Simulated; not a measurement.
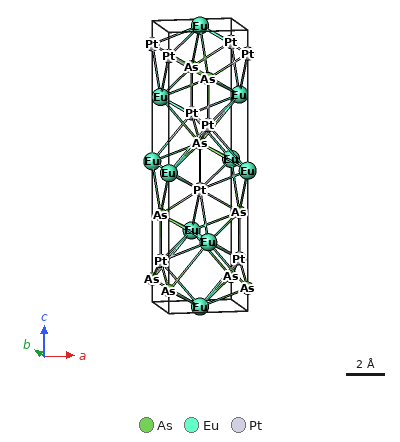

**Figure 1.** The input geometry (ball-and-stick view of the cell 2 times as large as that of the calculation, set on its symmetry axes, seen slightly off an axis). An atom can appear more than once, as a periodic image. Near neighbours in the periodic cell (some may lie outside the picture): As has 6 Eu at 3.24 to 3.29 Å and 3 Pt at 2.47 to 2.48 Å; Eu has 6 As at 3.24 to 3.29 Å and 6 Pt at 3.25 to 3.28 Å; Pt has 3 As at 2.47 to 2.48 Å and 6 Eu at 3.25 to 3.28 Å.

# EuPtAs: single-point calculation (part 1 of 2)

- system: EuPtAs (I4₁md, 6 atoms in the cell)
- method: DFT PBEsol, scalar-relativistic, plane waves, PAW, spin-polarised

The structure derives from a Materials Project entry. Figures and captions count atoms from 1; the log counts them from 0 in places.

Output
```
basis.fft_grid_basis auto: the FFT boxes are laid along the combinations [[1, 0, 1], [0, 1, 1], [0, 0, 1]] of the cell's own vectors, 4.246, 4.246 and 8.077 Å long. The dense box has 30×30×54 points. Along the cell's own vectors, as sized, it would have 54×54×54, 3.24 times as many. Of the 8 symmetry operations that the crystal satisfies within crystal.symmetry.tolerance (time reversal apart; of a slab, those that keep its plane) the dense box along the cell's own vectors carries 8, and the one as laid loses 6 of those. basis.fft_grid_basis: typed keeps the cell's own vectors: state it where this run's energies or levels are differenced outside the engine with another run's, or held beside a run that keeps those vectors.
Eu: projections on atomic orbitals take those of the free atom [Kr 4d10] 4f7 5s2 5p6 5d0 6s2, of charge +0.00 (hamiltonian.pseudopotentials.projection_atoms); the dataset's partial waves leave at most 1.0e-3 of an orbital's norm unspanned inside its sphere
Engine: dft, aarch64-unknown-linux-gnu
Pseudopotentials: kind: paw
Pseudopotential: As, paw, valence charge 15, recommended cutoff 420 eV (normal), As.paw
Pseudopotential: Eu, paw, valence charge 17, recommended cutoff 420 eV (normal), Eu.paw
Pseudopotential: Pt, paw, valence charge 18, recommended cutoff 420 eV (normal), Pt.paw
Functional definition: PBEsol
  exchange = pbesol_x
  correlation = pbesol_c
Crystal: 6 atoms, lattice volume = 135.158 Å³
Basis set: ecut = 420 eV, 2625 PW (Γ), FFT grids on a1+a3, a2+a3, a3, exchange–correlation on 60×60×108 points (8 copies of the dense FFT grid, shifted against one another)
Bands: 69, of which v1, the nominal top of the filled ones, is band 50 counted from 1 (49 counted from 0)
Symmetry: 8 space group operations
Space group: I41md (ITA 109), of the structure as read, at distance tolerance 5.1e-5 Å
Magnetic group: BNS 109.239 (UNI 899), of the structure as read, at distance tolerance 5.1e-5 Å
k-points: 30 of 216 (time reversal used)
Non-local potential: As, projectors of the file, l = 0: 2, l = 1: 2, l = 2: 3, l = 3: 1
Non-local potential: Eu, projectors of the file, l = 0: 3, l = 1: 2, l = 2: 2, l = 3: 3
Non-local potential: Pt, projectors of the file, l = 0: 3, l = 1: 2, l = 2: 2, l = 3: 1
PAW form: soft (Blöchl's): semilocal exchange-correlation on the pseudo side does not see the compensation charge
PAW frozen core: As, regenerated for the run's functional, and the local potential with it (the file was generated under x = pbe(κ = 0.804, μ = 0.2195149727645171), c = pbe(β = 0.06672455060314922))
PAW frozen core: Eu, regenerated for the run's functional, and the local potential with it (the file was generated under x = pbe(κ = 0.804, μ = 0.2195149727645171), c = pbe(β = 0.06672455060314922))
PAW frozen core: Pt, regenerated for the run's functional, and the local potential with it (the file was generated under x = pbe(κ = 0.804, μ = 0.2195149727645171), c = pbe(β = 0.06672455060314922))
PAW one-centre angular grid: As, 590 points (default); XC on 64 Gauss nodes
PAW one-centre angular grid: Eu, 590 points (default); XC on 64 Gauss nodes
PAW one-centre angular grid: Pt, 590 points (default); XC on 64 Gauss nodes
Initial density: superposition of atomic densities (chi_scale 0.1, normalization cell)
Starting moments: Σ|m| = 14 μB on 2 of 6 sites
Initial wavefunctions: pseudopotential atomic-orbital guess
Functional: x = pbesol(κ = 0.804, μ = 0.12345679012345678), c = pbesol(β = 0.046)
SCF iter   1: F=—  HF=-51726.578505 eV  |F-HF|=—  |Δ(HF+E_count)|=         —  Δρ=2.51e-1 (↑2.51e-1 ↓1.86e-1)  dr2=1.58e1  dr2_m=5.74e1  M=14.448 μB ∫|m|=14.940 μB  β_m=1.00  ethr=3.10e-3  ⟨swp⟩=5.9  Hψ=13843  notcnv=0  defer=11
preconditioner: auto → Kerker (q_TF=auto, 2.595 Å⁻¹)  [metal: Δε(μ)=0.043 eV  Ē_g=9.186 eV  σ=0.100 eV  W_gap=0.23  n_scr=42 (ndim 8)  ℏωp=24.7 eV  f_vac=0.000  D(μ)=3.40/eV (n_scr^D=24)]
spin=Collinear: Kerker preconditioning applied to the charge; magnetization (m = ρ↑ − ρ↓) channel mixes plain (no charge-response kernel on spin).
SCF iter   2: F=—  HF=-51712.206766 eV  |F-HF|=—  |Δ(HF+E_count)|=    1.44e1  Δρ=2.41e-2 (↑1.74e-2 ↓2.41e-2)  dr2=8.64e-1  dr2_m=3.17e-1  M=13.654 μB ∫|m|=14.043 μB  β_m=0.30  ethr=3.10e-3  ⟨swp⟩=3.1  Hψ=9946  notcnv=0  defer=353
SCF iter   3: F=—  HF=-51720.203569 eV  |F-HF|=—  |Δ(HF+E_count)|=    8.00e0  Δρ=3.63e-2 (↑3.63e-2 ↓1.23e-2)  dr2=1.31e0  dr2_m=5.88e-1  M=13.930 μB ∫|m|=14.290 μB  β_m=1.00  ethr=8.64e-4  ⟨swp⟩=2.2  Hψ=6617  notcnv=0  defer=362
SCF iter   4: F=—  HF=-51724.518564 eV  |F-HF|=—  |Δ(HF+E_count)|=    4.31e0  Δρ=8.39e-3 (↑8.39e-3 ↓6.21e-3)  dr2=1.44e-1  dr2_m=3.45e-2  M=13.503 μB ∫|m|=13.810 μB  β_m=0.30  ethr=8.64e-4  ⟨swp⟩=2.8  Hψ=7854  notcnv=0  defer=366
SCF iter   5: F=—  HF=-51727.065329 eV  |F-HF|=—  |Δ(HF+E_count)|=    2.55e0  Δρ=1.54e-2 (↑1.54e-2 ↓5.08e-3)  dr2=4.75e-1  dr2_m=4.72e-2  M=13.809 μB ∫|m|=14.071 μB  β_m=1.00  ethr=1.44e-4  ⟨swp⟩=2.2  Hψ=7921  notcnv=0  defer=366
SCF iter   6: F=—  HF=-51728.306100 eV  |F-HF|=—  |Δ(HF+E_count)|=    1.24e0  Δρ=1.15e-2 (↑1.15e-2 ↓2.98e-3)  dr2=1.36e-1  dr2_m=5.78e-2  M=13.436 μB ∫|m|=13.720 μB  β_m=0.30  ethr=1.44e-4  ⟨swp⟩=3.0  Hψ=7707  notcnv=0  defer=366
SCF iter   7: F=—  HF=-51728.764275 eV  |F-HF|=—  |Δ(HF+E_count)|=   4.58e-1  Δρ=3.63e-3 (↑3.63e-3 ↓2.01e-3)  dr2=1.24e-2  dr2_m=7.98e-3  M=13.540 μB ∫|m|=13.805 μB  β_m=1.00  ethr=1.36e-4  ⟨swp⟩=1.8  Hψ=6088  notcnv=0  defer=374
SCF iter   8: F=—  HF=-51729.027157 eV  |F-HF|=—  |Δ(HF+E_count)|=   2.63e-1  Δρ=1.02e-2 (↑1.02e-2 ↓1.14e-3)  dr2=1.63e-1  dr2_m=2.88e-2  M=13.413 μB ∫|m|=13.704 μB  β_m=0.30  ethr=1.24e-5  ⟨swp⟩=2.5  Hψ=7367  notcnv=0  defer=374
SCF iter   9: F=—  HF=-51729.107873 eV  |F-HF|=—  |Δ(HF+E_count)|=   8.07e-2  Δρ=3.28e-3 (↑3.28e-3 ↓1.27e-3)  dr2=5.93e-3  dr2_m=6.23e-3  M=13.604 μB ∫|m|=13.865 μB  β_m=1.00  ethr=1.24e-5  ⟨swp⟩=2.4  Hψ=6141  notcnv=0  defer=374
SCF iter  10: F=—  HF=-51729.148810 eV  |F-HF|=—  |Δ(HF+E_count)|=   4.09e-2  Δρ=2.11e-3 (↑2.11e-3 ↓3.98e-4)  dr2=7.53e-3  dr2_m=1.09e-3  M=13.614 μB ∫|m|=13.873 μB  β_m=1.00  ethr=5.93e-6  ⟨swp⟩=2.0  Hψ=6045  notcnv=0  defer=374
SCF iter  11: F=—  HF=-51729.177503 eV  |F-HF|=—  |Δ(HF+E_count)|=   2.87e-2  Δρ=1.10e-3 (↑1.10e-3 ↓2.95e-4)  dr2=1.02e-3  dr2_m=5.63e-4  M=13.573 μB ∫|m|=13.836 μB  β_m=0.30  ethr=5.93e-6  ⟨swp⟩=2.2  Hψ=6829  notcnv=0  defer=374
Mixer restart at iter 11: flushing history
spin-set hold released at iteration 11 (site moments contracting): the magnetisation degrees of freedom join the quasi-Newton model from the next iteration; the mixer history was flushed
SCF iter  12: F=—  HF=-51729.191068 eV  |F-HF|=—  |Δ(HF+E_count)|=   1.36e-2  Δρ=2.02e-3 (↑2.02e-3 ↓3.62e-4)  dr2=7.29e-3  dr2_m=1.01e-3  M=13.617 μB ∫|m|=13.874 μB  β_m=0.65  ethr=1.02e-6  ⟨swp⟩=2.0  Hψ=6085  notcnv=0  defer=374
SCF iter  13: F=—  HF=-51729.206171 eV  |F-HF|=—  |Δ(HF+E_count)|=   1.51e-2  Δρ=7.30e-3 (↑7.30e-3 ↓8.00e-4)  dr2=6.98e-2  dr2_m=1.78e-2  M=13.482 μB ∫|m|=13.759 μB  β_m=0.30  ethr=1.02e-6  ⟨swp⟩=2.5  Hψ=7126  notcnv=0  defer=374  recentre
SCF iter  14: F=—  HF=-51729.201586 eV  |F-HF|=—  |Δ(HF+E_count)|=   4.59e-3  Δρ=8.98e-4 (↑8.98e-4 ↓2.23e-4)  dr2=6.75e-4  dr2_m=3.72e-4  M=13.575 μB ∫|m|=13.837 μB  β_m=0.71  ethr=1.02e-6  ⟨swp⟩=2.2  Hψ=7443  notcnv=0  defer=372
SCF iter  15: F=—  HF=-51729.204196 eV  |F-HF|=—  |Δ(HF+E_count)|=   2.61e-3  Δρ=5.27e-4 (↑5.27e-4 ↓6.45e-5)  dr2=3.57e-4  dr2_m=9.45e-5  M=13.578 μB ∫|m|=13.840 μB  β_m=0.85  ethr=6.75e-7  ⟨swp⟩=2.0  Hψ=5911  notcnv=0  defer=372
SCF iter  16: F=—  HF=-51729.204180 eV  |F-HF|=—  |Δ(HF+E_count)|=   1.55e-5  Δρ=1.10e-4 (↑1.10e-4 ↓1.44e-5)  dr2=1.99e-5  dr2_m=3.36e-6  M=13.583 μB ∫|m|=13.844 μB  β_m=0.71  ethr=3.57e-7  ⟨swp⟩=1.1  Hψ=3794  notcnv=0  defer=372
SCF iter  17: F=—  HF=-51729.204173 eV  |F-HF|=—  |Δ(HF+E_count)|=   7.26e-6  Δρ=4.44e-6 (↑4.17e-6 ↓4.44e-6)  dr2=1.78e-7  dr2_m=4.93e-9  M=13.585 μB ∫|m|=13.846 μB  β_m=0.81  ethr=1.99e-8  ⟨swp⟩=1.4  Hψ=4044  notcnv=0  defer=372
SCF iter  18: F=—  HF=-51729.204173 eV  |F-HF|=—  |Δ(HF+E_count)|=   3.03e-8  Δρ=1.53e-5 (↑1.53e-5 ↓2.75e-6)  dr2=4.19e-7  dr2_m=6.17e-8  M=13.585 μB ∫|m|=13.846 μB  β_m=0.81  ethr=1.00e-10  ⟨swp⟩=11.8  Hψ=20381  notcnv=0
SCF iter  19: F=-51729.204173 eV  HF=-51729.204173 eV  |F-HF|=5.23e-9  |Δ(HF+E_count)|=   3.23e-8  Δρ=2.99e-6 (↑2.99e-6 ↓8.91e-7)  dr2=1.20e-8  dr2_m=3.11e-9  M=13.585 μB ∫|m|=13.846 μB  ethr=1.00e-10  ⟨swp⟩=3.3  Hψ=12673  notcnv=0
SCF 1 converged in 19 iterations: F = -51729.204173 eV  dr2 = 1.20e-8
  greatest PAW one-centre occupation: 1.000 electrons in one spin orbital (limit 2), on the Eu atom at site 3 (counted from 0), in its partial waves of l = 0
```

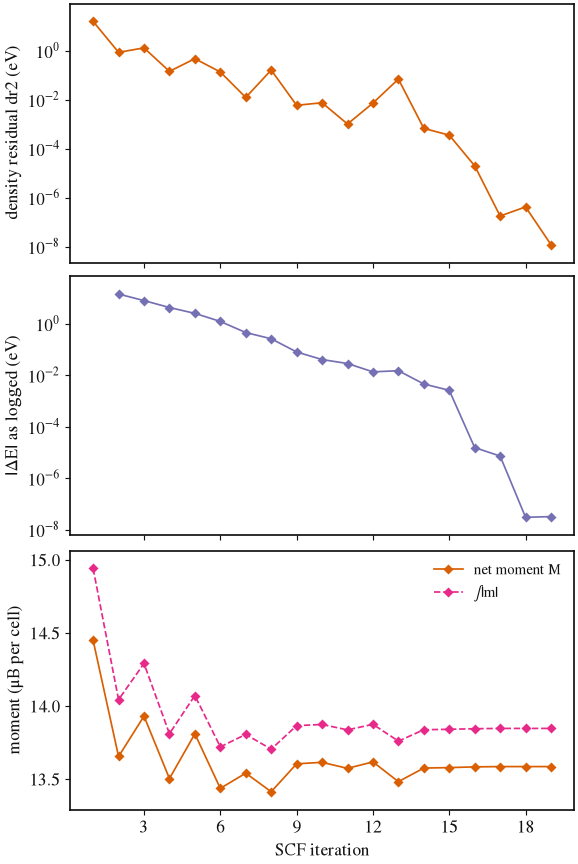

**Figure 2.** Convergence of the self-consistent field: density residual dr2, size of the energy change and magnetic moment against the SCF iteration. The residual falls unevenly and jumps up by a factor of two or more 5 times on the way down. The net moment goes from 14.4 to 13.6 μB per cell.

```
SCF converged after 19 iterations
Magnetization: 13.5850 μB (56.7925 up, 43.2075 down)
Absolute magnetization: 13.8435 μB (∫|ρ↑−ρ↓|, with the PAW one-centre terms)
Spin contamination: 0.1506 ħ² per cell (⟨S²⟩ above its minimum at these occupations)
Per-site moments (μB) at R_I (Å): [(-0.02625386507758436, 1.0198935222913004), (-0.0262538650775841, 1.0198935222913006), (6.676997938976657, 1.3381709985908945), (6.676997938976665, 1.3381709985908945), (-0.029294075502950177, 1.0198935222913004), (-0.02929407550295098, 1.0198935222913006)]
Free energy (F): -51729.204173 eV
Harris-Foulkes:  -51729.204173 eV  (|F-HF|=5.23e-9)
Internal energy: -51729.171196 eV  (E = F + TS)
E sigma→0 (E₀):  -51729.187684 eV
Entropy (-TS):   -0.032977 eV (-5.496 meV/atom)
Fermi energy:    14.107888 eV
--- Per-component energies (eV) ---
  E_band       = -856.019880
  E_kinetic    = 2196.486112
  E_local      = -11022.705131  (includes V_loc(G=0)·N_el)
  E_nonlocal   = 6.763275
  E_hartree    = 4850.652122
  E_xc         = -1035.311028
  E_vxc        = -1175.087161  (∫ρ·V_xc dr)
  E_paw        = -34788.599642  (= ΣΔE_a)
  E_vpaw       = -562.784045  (= ΣTr[D̂ρ^β])
  E_aug_tail   = 0.000373  (compensation charges beyond the density's cutoff)
  E_ewald      = -11940.137760
  E_core_change = 3.680482  (= ΣΔE_core)
  E_smearing   = -0.032977  (= −TS)
  E_closure    = -0.000000  (closes the sum)
  Σ components = -51729.204173   (vs F -51729.204173, Δ=0.00e0)
--- Forces (eV/Å), atoms counted from 1 ---
  atom   1  As    -0.00000000    -0.00000000    -0.00999173
  atom   2  As     0.00000000     0.00000000    -0.00999173
  atom   3  Eu    -0.00000000     0.00000000     0.02987078
  atom   4  Eu     0.00000000     0.00000000     0.02987078
  atom   5  Pt    -0.00000000     0.00000000    -0.01988058
  atom   6  Pt     0.00000000     0.00000000    -0.01988058
  max |Σ_I F_I| component: 3.06e-6 eV/Å
```

Timing: the PBEsol single point behind this (6 atoms in its input) took 15 s on 8 threads of Arm Neoverse V2, with a peak memory of 0.94 GiB. Command: `dft run input.yaml --threads 8 --pin off --max-ram 14336MiB --backend cpu --events-out ev --progress --plain --runs-dir out`. The host was shared, and the program was a development build.
